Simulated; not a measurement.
# Relaxation around a La interstitial in La₂O₃

A La interstitial in La₂O₃, a crystal with space group P3̄m1: charge state +3, in a supercell of 41 atoms. The atoms were relaxed with LDA.

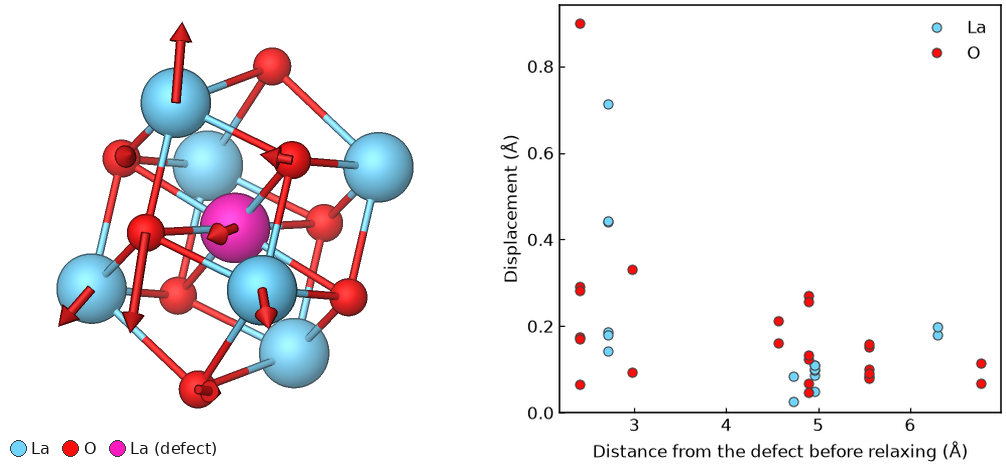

Left: the surroundings of the defect before relaxing, with arrows 2 times as long as the displacements. Right: how far each other atom moves.

The nearest neighbours of the La atom are six O. Some of them move toward it and others away: O from 2.41 Å to 2.22–2.74 Å. Most of their motion is sideways. One O from farther out comes as near as that, 2.76 Å away. La itself leaves the site's centre by 0.39 Å. The largest displacement of another atom is 0.90 Å; beyond 3.9 Å, half the shortest distance between a defect and its periodic image, no atom moves by more than 0.28 Å.

Cost of the run (relaxation of atoms, LDA, La17O24, 41 atoms, charge +3, k-mesh 1×1×1, cutoff 420 eV): 50 s of wall time on 4 threads of Arm Neoverse V2, shared host.
